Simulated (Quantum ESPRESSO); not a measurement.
# CsCaH3 (Pm-3m): how dense a q mesh, part 3 of 3

Wanted: the dispersion of CsCaH3 (Pm-3m) from q meshes of several sizes.

Quantum ESPRESSO 7.5; DFT LDA, scalar-relativistic, plane waves, GBRV ultrasoft pseudopotentials.

So far, highest frequency (cm⁻¹): step 7 (interpolated phonon bands) 1303. The relaxed cell has a = 4.466 Å (conventional setting).

## (10) Modes along a direction of q (1 0 0)

A longitudinal polar mode sets up a macroscopic field that stiffens it; the term hangs on the direction from which q goes to zero.

Input file dynmat.in:

```
&INPUT
  fildyn = 'x.dyn1'
  asr    = 'simple'
  q(1)   = 1.0
  q(2)   = 0.0
  q(3)   = 0.0
/
```

Command:

```sh
dynmat.x -in dynmat.in > dynmat.out
```

Numbers of over 12 decimals in the logs are rounded to 6 here.

What it wrote:

```text
[banner, memory and clock lines left out]
Program DYNMAT v.7.5

     Reading Dynamical Matrix from file x.dyn1
     ...Force constants read
     ...epsilon and Z* read

     Polarizability (A^3 units)
     multiply by 0.509485 for Clausius-Mossotti correction
        20.468641    0.000000    0.000000
         0.000000   20.468641    0.000000
         0.000000    0.000000   20.468641

     IR activities are in (D/A)^2/amu units

# mode   [cm-1]    [THz]      IR
    1     -0.00   -0.0000    0.0000
    2      0.00    0.0000    0.0000
    3      0.00    0.0000    0.0000
    4    117.31    3.5170    0.0634
    5    117.31    3.5170    0.0634
    6    117.94    3.5358    0.0091
    7    430.53   12.9070    0.0000
    8    430.53   12.9070    0.0000
    9    430.53   12.9070    0.0000
   10    459.49   13.7751   48.4084
   11    459.49   13.7751   48.4084
   12    679.65   20.3753   32.5629
   13   1114.58   33.4141   24.0450
   14   1114.58   33.4141   24.0450
   15   1199.17   35.9501   39.9448

[end of the log left out, with the tail of the file of modes that dynmat.x writes under the same name]
```

Elapsed: 0.48 s, on 1 thread of Arm Neoverse V2, shared host.

Read from the output:

```yaml
highest_mode_moved_by_the_lo_to_term: 1199 cm⁻¹
```

Zone-centre frequencies as printed; negative means imaginary. Modes:

```csv
mode,frequency (cm⁻¹)
1,0
2,0
3,0
4,117.3
5,117.3
6,117.9
7,430.5
8,430.5
9,430.5
10,459.5
11,459.5
12,679.6
13,1115
14,1115
15,1199
```

The field moves 3 modes; the highest of them now lies at 1199 cm⁻¹, where the highest that moved away lay at 1115.

## (11) Linear response on the mesh, q mesh 1×1×1

Linear response treats each wavevector in the unit cell, with no supercell; the 1×1×1 mesh fixes the range of the force constants to be had.

It starts from a fresh copy of the ground state of step 4.

Input file ph.in:

```
phonons
&INPUTPH
  prefix = 'x'
  outdir = './tmp'
  fildyn = 'x.dyn'
  tr2_ph = 1.0d-18
  epsil  = .true.
  ldisp  = .true.
  nq1    = 1
  nq2    = 1
  nq3    = 1
/
```

Command:

```sh
OMP_NUM_THREADS=1 mpirun -n 4 ph.x -nk 4 -in ph.in > ph.out
```

What it wrote:

```text
[banners, grids, parts of the stress and lines that vanish by symmetry left out]
[banner, memory and clock lines left out]
Program PHONON v.7.5

[...]
Exchange-correlation= PZ
                           (   1   1   0   0   0   0   0)
[...]
(   1 q-points):
[...]
kinetic-energy cut-off    =      40.0000  Ry
     charge density cut-off    =     240.0000  Ry
     convergence threshold     =      1.0E-18
[...]
Exchange-correlation= PZ
                           (   1   1   0   0   0   0   0)
[...]
q = (   0.0000000   0.0000000   0.0000000 )
     49 Sym.Ops. (with q -> -q+G )
     G cutoff =  432.9328  (  37561 G-vectors)     FFT grid: ( 45, 45, 45)
     G cutoff =  288.6219  (  20377 G-vectors)  smooth grid: ( 36, 36, 36)
     number of k points=    10
[...]
Mode symmetry, O_h (m-3m)  point group:
[...]
Dielectric constant
[...]
End of electric fields calculation
[...]
freq (    2) =      -0.132064 [THz] =      -4.405184 [cm-1]
     freq (    3) =      -0.132064 [THz] =      -4.405184 [cm-1]
     freq (    4) =       3.510051 [THz] =     117.082697 [cm-1]
     freq (    5) =       3.510051 [THz] =     117.082697 [cm-1]
     freq (    6) =       3.510051 [THz] =     117.082697 [cm-1]
     freq (    7) =      12.906507 [THz] =     430.514724 [cm-1]
     freq (    8) =      12.906507 [THz] =     430.514724 [cm-1]
     freq (    9) =      12.906507 [THz] =     430.514724 [cm-1]
     freq (   10) =      13.774595 [THz] =     459.471024 [cm-1]
     freq (   11) =      13.774595 [THz] =     459.471024 [cm-1]
     freq (   12) =      13.774595 [THz] =     459.471024 [cm-1]
     freq (   13) =      33.410876 [THz] =    1114.466878 [cm-1]
     freq (   14) =      33.410876 [THz] =    1114.466878 [cm-1]
     freq (   15) =      33.410876 [THz] =    1114.466878 [cm-1]
[...]
Mode symmetry, O_h (m-3m)  point group:
     freq (   1-   3) =         -4.4  [cm-1]   --> T_1u G_15  G_4- I
     freq (   4-   6) =        117.1  [cm-1]   --> T_1u G_15  G_4- I
     freq (   7-   9) =        430.5  [cm-1]   --> T_2u G_25  G_5-
     freq (  10-  12) =        459.5  [cm-1]   --> T_1u G_15  G_4- I
     freq (  13-  15) =       1114.5  [cm-1]   --> T_1u G_15  G_4- I
```

Elapsed: 2.1 min, on 4 MPI ranks.

Read from the output:

| Property | Result |
| --- | --- |
| highest optical zone-centre mode (no LO-TO term) | 1114 cm⁻¹ |
| lowest optical zone-centre mode | 117.1 cm⁻¹ |
| lowest mode on the q mesh (acoustic ones at the zone centre apart) | 117.1 cm⁻¹ |

Frequencies (cm⁻¹) at each irreducible wavevector; negative means imaginary. Frequencies by wavevector:

```csv
q (fractions),star,mode 1,mode 2,mode 3,mode 4,mode 13,mode 14,mode 15
0 0 0,1,-4.41,-4.41,-4.41,117.1,1114,1114,1114
```

## (12) Fourier transform to real space, q mesh 1×1×1

The dynamical matrices of the mesh are Fourier-transformed to force constants in real space, after the long-range dipole part is taken out.

Input file q2r.in:

```
&INPUT
  fildyn = 'x.dyn'
  zasr   = 'simple'
  flfrc  = 'x.fc'
/
```

Command:

```sh
q2r.x < q2r.in > q2r.out
```

What it wrote:

```text
[banners, grids, parts of the stress and lines that vanish by symmetry left out]
[banner, memory and clock lines left out]
Program Q2R v.7.5

  reading grid info from file x.dyn0

  reading force constants from file x.dyn1
 macroscopic fields = T
   3.88830   0.00000   0.00000
   0.00000   3.88830   0.00000
[...]
na=            1
[...]
na=            2
[...]
na=            3
[...]
na=            4
[...]
na=            5
[...]
0.00000  -0.97001   0.00000
   0.00000   0.00000  -1.09891
  alpha Ewald:    1.803887
  nqs=            1
 q=   0.00000000  0.00000000  0.00000000

      q-space grid ok, #points =    1

      fft-check success (sum of imaginary terms < 10^-12)
```

Elapsed: 0.48 s, on 1 thread.

## (13) Dispersion, q mesh 1×1×1

From the force constants any wavevector is cheap; points of the mesh come back as solved, but for the sum rule and, in polar crystals, the LO-TO term at Γ; the rest is interpolation.

Input file matdyn.in:

```
&INPUT
  asr              = 'simple'
  flfrc            = 'x.fc'
  flfrq            = 'x.freq'
  flvec            = 'x.modes'
  q_in_band_form   = .true.
  q_in_cryst_coord = .true.
/
8
  0.0000000   0.0000000   0.0000000  12  ! GAMMA
  0.0000000   0.5000000   0.0000000  12  ! X
  0.5000000   0.5000000   0.0000000  12  ! M
  0.0000000   0.0000000   0.0000000  12  ! GAMMA
  0.5000000   0.5000000   0.5000000  12  ! R
  0.0000000   0.5000000   0.0000000   1  ! X
  0.5000000   0.5000000   0.5000000  12  ! R
  0.5000000   0.5000000   0.0000000   1  ! M
```

Command:

```sh
matdyn.x -in matdyn.in > matdyn.out
```

What it wrote:

```text
[banner, memory and clock lines left out]
Program MATDYN v.7.5

 mass for atomic type   1 not given; uses mass from file x.fc
 mass for atomic type   2 not given; uses mass from file x.fc
 mass for atomic type   3 not given; uses mass from file x.fc
```

The job ended after 0.49 s (1 thread).

Matdyn.x, sum rule simple. The phonon branches at the labelled points (cm⁻¹):

```csv
point,branch 1,branch 2,branch 3,branch 4,branch 12,branch 13,branch 14,branch 15
Γ,0,0,0,117,680,1115,1115,1199
X,60,60,64,111,646,1113,1113,1184
M,62,62,65,120,616,1102,1112,1172
Γ,0,0,0,117,680,1115,1115,1199
R,62,62,64,190,598,1102,1102,1162
X,60,60,64,111,646,1113,1113,1184
jump to R,62,62,64,190,598,1102,1102,1162
M,62,62,65,120,616,1102,1112,1172
```

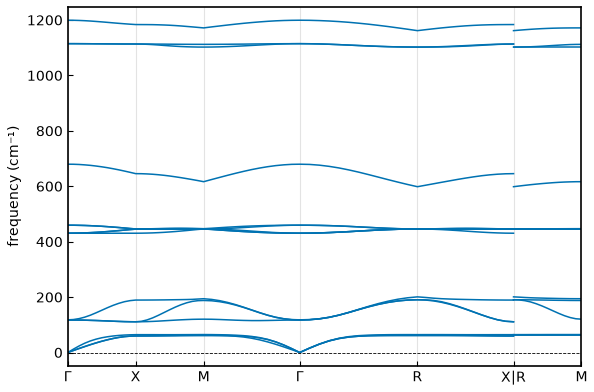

Phonon branches along the path.

## (14) Density of states, q mesh 1×1×1

Sums over the zone need many more wavevectors than were solved, so the interpolation is sampled on a dense mesh.

Input file matdyn.in:

```
&INPUT
  asr    = 'simple'
  flfrc  = 'x.fc'
  dos    = .true.
  fldos  = 'x.dos'
  nk1    = 10
  nk2    = 10
  nk3    = 10
  deltaE = 1.0
/
```

Command:

```sh
matdyn.x -in matdyn.in > matdyn.out
```

What it wrote:

```text
[banner, memory and clock lines left out]
Program MATDYN v.7.5

 mass for atomic type   1 not given; uses mass from file x.fc
 mass for atomic type   2 not given; uses mass from file x.fc
 mass for atomic type   3 not given; uses mass from file x.fc
```

Run time: 12 s. Hardware: 1 thread.

The phonon density of states has structure finer than the step of the table below, so its rows give means over 50 cm⁻¹, whole bins alone (the curve runs from 0 to 1200 cm⁻¹). Peaks (cm⁻¹: height): total 64.0: 0.206, 120.0: 0.0700, 448.0: 0.235, 1112.0: 0.164; Ca 120.0: 0.0633, 184.0: 0.0552; Cs 64.0: 0.205; H 448.0: 0.234, 1112.0: 0.161, 1184.0: 0.0563.

Tetrahedra. The phonon density of states by wavenumber; means over each step; values in 1/cm⁻¹/cell:

```csv
wavenumber (cm⁻¹),total,Ca,Cs,H
50,0.0548,0.00121,0.0535,1.4e-4
100,0.0122,0.0111,7.9e-4,3.0e-4
150,0.0306,0.0293,6.5e-4,6.0e-4
200,0.0181,0.0178,1.6e-5,2.9e-4
250,0,0,0,0
300,0,0,0,0
350,0,0,0,0
400,8.0e-4,1.0e-7,0,8.0e-4
450,0.0962,3.6e-4,2.6e-5,0.0958
500,0,0,0,0
550,0,0,0,0
600,0.00244,3.6e-5,2.7e-6,0.00240
650,0.0169,2.5e-4,2.5e-5,0.0167
700,6.3e-4,7.1e-6,1.0e-6,6.2e-4
750,0,0,0,0
800,0,0,0,0
850,0,0,0,0
900,0,0,0,0
950,0,0,0,0
1000,0,0,0,0
1050,0,0,0,0
1100,0.0410,4.3e-4,0,0.0406
1150,0.00229,1.1e-5,0,0.00228
```

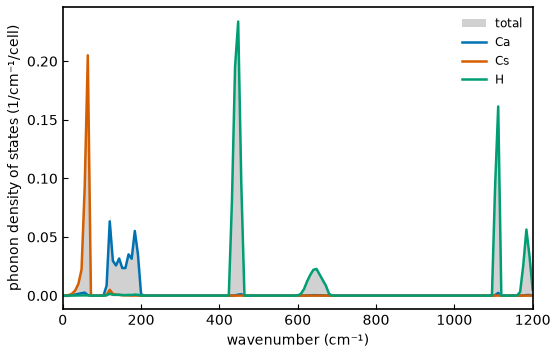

Phonon density of states, plotted against wavenumber.

## (15) Side by side: q mesh 2x2x2 and q mesh 1x1x1

Worked out from the results:

```yaml
root_mean_square_difference_on_the_path: 45.9 cm⁻¹
largest_difference_on_the_path: 148.2 cm⁻¹
```

The two runs side by side. Further quantities:

```csv
quantity,q mesh 2x2x2,q mesh 1x1x1
"CPU time (s, shared host)",2000,530
```

## (16) Linear response on the mesh, q mesh 3×3×3

Linear response treats each wavevector in the unit cell, with no supercell; the 3×3×3 mesh fixes the range of the force constants to be had.

It starts from a fresh copy of the ground state of step 4.

Changes to ph.in since step 11:

```diff
@@ -8,5 +8,5 @@
   ldisp  = .true.
-  nq1    = 1
-  nq2    = 1
-  nq3    = 1
+  nq1    = 3
+  nq2    = 3
+  nq3    = 3
 /
```

Command:

```sh
OMP_NUM_THREADS=1 mpirun -n 4 ph.x -nk 4 -in ph.in > ph.out
```

What it wrote:

```text
[banners, grids, parts of the stress and lines that vanish by symmetry left out]
[banner, memory and clock lines left out]
Program PHONON v.7.5

[...]
Exchange-correlation= PZ
                           (   1   1   0   0   0   0   0)
[...]
(   4 q-points):
[...]
kinetic-energy cut-off    =      40.0000  Ry
     charge density cut-off    =     240.0000  Ry
     convergence threshold     =      1.0E-18
[...]
Exchange-correlation= PZ
                           (   1   1   0   0   0   0   0)
[...]
q = (   0.0000000   0.0000000   0.0000000 )
     49 Sym.Ops. (with q -> -q+G )
     G cutoff =  432.9328  (  37561 G-vectors)     FFT grid: ( 45, 45, 45)
     G cutoff =  288.6219  (  20377 G-vectors)  smooth grid: ( 36, 36, 36)
     number of k points=    10
[...]
Mode symmetry, O_h (m-3m)  point group:
[...]
Dielectric constant
[...]
End of electric fields calculation
[...]
Convergence has been achieved
[...]
q = (    0.333333333   0.333333333   0.333333333 )
[...]
freq (    8) =      12.963113 [THz] =     432.402914 [cm-1]
     freq (    9) =      12.963113 [THz] =     432.402914 [cm-1]
     freq (   10) =      17.160949 [THz] =     572.427633 [cm-1]
     freq (   11) =      17.160949 [THz] =     572.427633 [cm-1]
     freq (   12) =      19.548610 [THz] =     652.071434 [cm-1]
     freq (   13) =      34.020076 [THz] =    1134.787582 [cm-1]
     freq (   14) =      34.020076 [THz] =    1134.787582 [cm-1]
     freq (   15) =      38.471521 [THz] =    1283.271821 [cm-1]
[...]
Mode symmetry, C_3v (3m)   point group:
     freq (   1-   1) =         64.0  [cm-1]   --> A_1  L_1
     freq (   2-   3) =         64.9  [cm-1]   --> E    L_3
     freq (   4-   5) =        185.1  [cm-1]   --> E    L_3
     freq (   6-   6) =        189.6  [cm-1]   --> A_1  L_1
     freq (   7-   7) =        387.5  [cm-1]   --> A_2  L_2
     freq (   8-   9) =        432.4  [cm-1]   --> E    L_3
     freq (  10-  11) =        572.4  [cm-1]   --> E    L_3
     freq (  12-  12) =        652.1  [cm-1]   --> A_1  L_1
     freq (  13-  14) =       1134.8  [cm-1]   --> E    L_3
     freq (  15-  15) =       1283.3  [cm-1]   --> A_1  L_1
```

Wall time 13 min (4 MPI ranks).

This step gave:

| Item | Value |
| --- | --- |
| lowest mode on the q mesh (acoustic ones at the zone centre apart) | 51.49 cm⁻¹ |

Frequencies (cm⁻¹) at each irreducible wavevector; negative means imaginary. Frequencies by wavevector:

```csv
q (fractions),star,mode 1,mode 2,mode 3,mode 4,mode 13,mode 14,mode 15
0 0 0,1,-4.41,-4.41,-4.41,117.1,1114,1114,1114
0 0 0.3333,6,51.49,51.49,68.46,113.8,1114,1114,1228
0 0.3333 0.3333,12,57.54,58.79,67.23,118.6,1113,1135,1261
0.3333 0.3333 0.3333,8,63.99,64.94,64.94,185.1,1135,1135,1283
```

## (17) Force constants in real space, q mesh 3×3×3

The dynamical matrices of the mesh are Fourier-transformed to force constants in real space, after the long-range dipole part is taken out.

q2r.in is that of step 12.

Command:

```sh
q2r.x < q2r.in > q2r.out
```

What it wrote:

```text
[banners, grids, parts of the stress and lines that vanish by symmetry left out]
[banner, memory and clock lines left out]
Program Q2R v.7.5

  reading grid info from file x.dyn0

  reading force constants from file x.dyn1
 macroscopic fields = T
   3.88830   0.00000  -0.00000
  -0.00000   3.88830  -0.00000
[...]
na=            1
[...]
na=            2
[...]
na=            3
[...]
na=            4
[...]
na=            5
[...]
-0.00000  -0.97001  -0.00000
   0.00000  -0.00000  -1.09891
  alpha Ewald:    1.803887
  nqs=            1
 q=   0.00000000  0.00000000  0.00000000
  reading force constants from file x.dyn2
  alpha Ewald:    1.803887
  nqs=            6
 q=   0.00000000  0.00000000  0.33333333
[...]
reading force constants from file x.dyn3
  alpha Ewald:    1.803887
  nqs=           12
[...]
reading force constants from file x.dyn4
  alpha Ewald:    1.803887
  nqs=            8
[...]
q=  -0.33333333  0.33333333 -0.33333333
 q=   0.33333333 -0.33333333 -0.33333333

      q-space grid ok, #points =   27

      fft-check success (sum of imaginary terms < 10^-12)
```

Run time: 0.52 s. Hardware: 1 thread.

## (18) Interpolated phonon bands, q mesh 3×3×3

From the force constants any wavevector is cheap; points of the mesh come back as solved, but for the sum rule and, in polar crystals, the LO-TO term at Γ; the rest is interpolation.

Input file matdyn.in:

```
&INPUT
  asr              = 'simple'
  flfrc            = 'x.fc'
  flfrq            = 'x.freq'
  flvec            = 'x.modes'
  q_in_band_form   = .true.
  q_in_cryst_coord = .true.
/
8
  0.0000000   0.0000000   0.0000000  12  ! GAMMA
  0.0000000   0.5000000   0.0000000  12  ! X
  0.5000000   0.5000000   0.0000000  12  ! M
  0.0000000   0.0000000   0.0000000  12  ! GAMMA
  0.5000000   0.5000000   0.5000000  12  ! R
  0.0000000   0.5000000   0.0000000   1  ! X
  0.5000000   0.5000000   0.5000000  12  ! R
  0.5000000   0.5000000   0.0000000   1  ! M
```

Command:

```sh
matdyn.x -in matdyn.in > matdyn.out
```

What it wrote:

```text
[banner, memory and clock lines left out]
Program MATDYN v.7.5

 mass for atomic type   1 not given; uses mass from file x.fc
 mass for atomic type   2 not given; uses mass from file x.fc
 mass for atomic type   3 not given; uses mass from file x.fc
```

Run time: 0.61 s. Hardware: 1 thread.

Matdyn.x, sum rule simple. The phonon branches at the labelled points (cm⁻¹):

```csv
point,branch 1,branch 2,branch 3,branch 4,branch 12,branch 13,branch 14,branch 15
Γ,0,0,0,117,680,1115,1115,1199
X,60,60,75,112,713,1114,1114,1238
M,59,64,64,122,708,1113,1144,1289
Γ,0,0,0,117,680,1115,1115,1199
R,69,69,69,210,588,1140,1140,1312
X,60,60,75,112,713,1114,1114,1238
jump to R,69,69,69,210,588,1140,1140,1312
M,59,64,64,122,708,1113,1144,1289
```

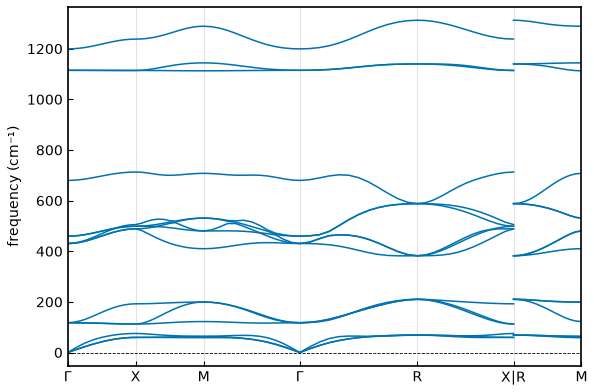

Phonon branches along the path.

## (19) Density of states, q mesh 3×3×3

Sums over the zone need many more wavevectors than were solved, so the interpolation is sampled on a dense mesh.

Input file matdyn.in:

```
&INPUT
  asr    = 'simple'
  flfrc  = 'x.fc'
  dos    = .true.
  fldos  = 'x.dos'
  nk1    = 10
  nk2    = 10
  nk3    = 10
  deltaE = 1.0
/
```

Command:

```sh
matdyn.x -in matdyn.in > matdyn.out
```

What it wrote:

```text
[banner, memory and clock lines left out]
Program MATDYN v.7.5

 mass for atomic type   1 not given; uses mass from file x.fc
 mass for atomic type   2 not given; uses mass from file x.fc
 mass for atomic type   3 not given; uses mass from file x.fc
```

Elapsed: 15 s, on 1 thread.

Numbers from this step:

- zero-point energy per atom: 90.11 meV
- heat capacity at 300 K: 16.43 J/(mol atoms K)
- vibrational entropy at 300 K: 21.23 J/(mol atoms K)

The phonon density of states has structure finer than the step of the table below, so its rows give means over 100 cm⁻¹, whole bins alone (the curve runs from 0 to 1312 cm⁻¹). Peaks (cm⁻¹: height): total 64.0: 0.199, 192.0: 0.0531, 480.0: 0.0502, 1120.0: 0.0881; Ca 120.0: 0.0407, 192.0: 0.0511; Cs 64.0: 0.195; H 480.0: 0.0496, 528.0: 0.0302, 696.0: 0.0401, 1120.0: 0.0868.

Tetrahedra. The phonon density of states by wavenumber; means over each step; values in 1/cm⁻¹/cell:

```csv
wavenumber (cm⁻¹),total,Ca,Cs,H
100,0.0379,0.0113,0.0263,3.0e-4
200,0.0184,0.0177,4.0e-4,3.6e-4
300,0,0,0,0
400,0.0131,5.1e-5,0,0.0130
500,0.0313,2.5e-4,4.8e-6,0.0310
600,0.00638,7.1e-6,0,0.00637
700,0.00913,9.8e-5,4.8e-6,0.00903
800,0,0,0,0
900,0,0,0,0
1000,0,0,0,0
1100,0.0199,2.1e-4,0,0.0197
1200,0.00405,3.5e-5,0,0.00401
```

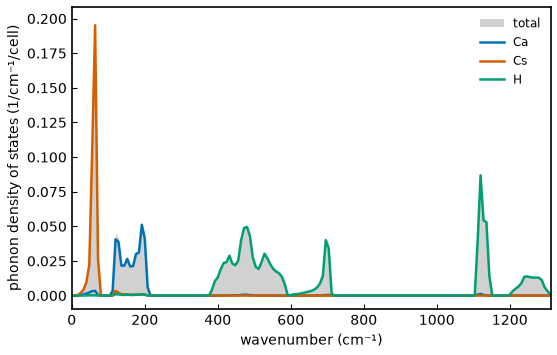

Phonon density of states against wavenumber.

## (20) Side by side: q mesh 2x2x2 and q mesh 3x3x3

Worked out from the results:

| Quantity | Value |
| --- | --- |
| root-mean-square difference on the path | 4.6 cm⁻¹ |
| largest difference on the path | 30.1 cm⁻¹ |

The two runs side by side. Further quantities:

```csv
quantity,q mesh 2x2x2,q mesh 3x3x3
"CPU time (s, shared host)",2000,3100
```

## (21) Results

```yaml
space_group_after_relaxation: Pm-3m
volume_per_atom: 17.8 Å³
gap_on_the_k_mesh: 2.67 eV
highest_optical_zone_centre_mode_no_lo_to_term: 1115 cm⁻¹
lowest_optical_zone_centre_mode: 117.3 cm⁻¹
highest_mode_moved_by_the_lo_to_term: 1199 cm⁻¹
mean_high_frequency_dielectric_constant: 3.89
largest_born_charge_in_size_third_of_the_trace: 1.93 e
mean_static_dielectric_constant: 9.95
q_mesh: 3×3×3
lowest_mode_on_the_q_mesh_acoustic_ones_at_the_zone_centre_apart: 51.5 cm⁻¹
zero_point_energy_per_atom: 90.1 meV
heat_capacity_at_300_k: 16.4 J/(mol atoms K)
vibrational_entropy_at_300_k: 21.2 J/(mol atoms K)
imaginary_modes_on_the_q_mesh: none
```

What this shows: On the path the q mesh 1x1x1 and the q mesh 2x2x2 part by 45.9 cm⁻¹ in the root mean square and 148 cm⁻¹ at most; the first costs 26 % of the second's CPU time. On the path the q mesh 3x3x3 and the q mesh 2x2x2 part by 4.6 cm⁻¹ in the root mean square and 30 cm⁻¹ at most; the first costs 155 % of the second's CPU time. The two densest meshes still part, so the bands between solved points are not converged. Each mesh is exact only on its own points: even meshes hold the zone-boundary points at one half, odd ones interpolate them. CsCaH3 (Pm-3m) is dynamically stable on the 3×3×3 mesh; its spectrum reaches 1312 cm⁻¹. At the LDA level the optical modes of CsCaH3 (Pm-3m) at the zone centre (no LO-TO term) run from 117 to 1115 cm⁻¹. Along axes with an odd number of divisions the mesh misses the zone-boundary points at one half, where instabilities often lie; those are only interpolated. Along the directions run, the highest mode that the macroscopic field moves lies at 1199 cm⁻¹. Lattice motion raises the mean dielectric constant from 3.888 to 9.953. Of the 12 optical modes, 9 are infrared active alone and 3 are silent. These are harmonic frequencies at zero temperature: anharmonic shifts and linewidths and thermal expansion are left out. Spin-orbit coupling is left out, which can matter for the heavy elements here. The structure comes from a database and need not be the phase that is stable at ambient conditions.

[Host names and launcher messages were left out of these logs when they were recorded.]

[Logs are printed without paths, hosts, clocks, repeated set-up lines and the standing remarks that a program may print on its own settings, such as how far it seeks lower states.]

[Hosts, paths, dates, database ids (printed as entryN), source tags and the programs' standing remarks are cut or masked in the printed files.]
